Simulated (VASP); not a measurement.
# Band structure of In₂O₃

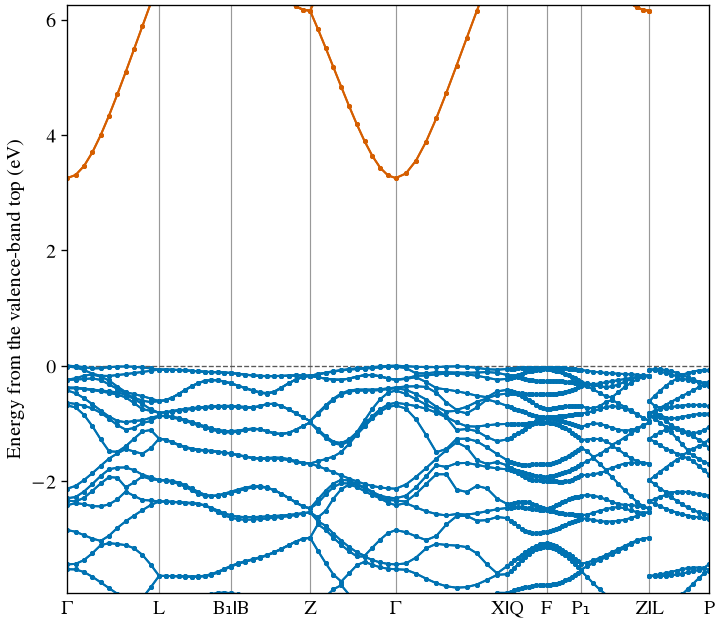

In₂O₃ (space group R3̄c, No. 167), a = 5.487 Å and c = 14.510 Å. The plot shows bands computed with TB-mBJ and spin–orbit coupling in VASP (4 × 4 × 4 k-points). Dots are the computed points. Zero is the top of the valence band.

Both band edges lie at Γ on this path. The smallest gap on the path, 3.25 eV, is a vertical one to within 0.01 eV. Another maximum, between X and Γ (about 45 % of the way from X), lies only 11 meV lower.

```
point  highest filled (eV)  lowest empty (eV)  difference (eV)
    Γ                 0.00               3.25             3.25
    L                −0.07               6.67             6.74
   B₁                −0.13               7.40             7.52
    B                −0.13               7.40             7.52
    Z                −0.17               6.15             6.33
    X                −0.06               7.10             7.16
    Q                −0.06               7.10             7.16
    F                −0.03               6.94             6.97
   P₁                −0.07               7.24             7.32
```

Some of these levels lie outside the frame of the plot.

Measured cost: 33 min on 8 MPI ranks of AMD EPYC 7R43 (Zen 3), shared host (VASP, SCF and bands, TB-mBJ, spin-orbit, In2O3, 10 atoms, k-mesh 4×4×4, cutoff 520 eV).
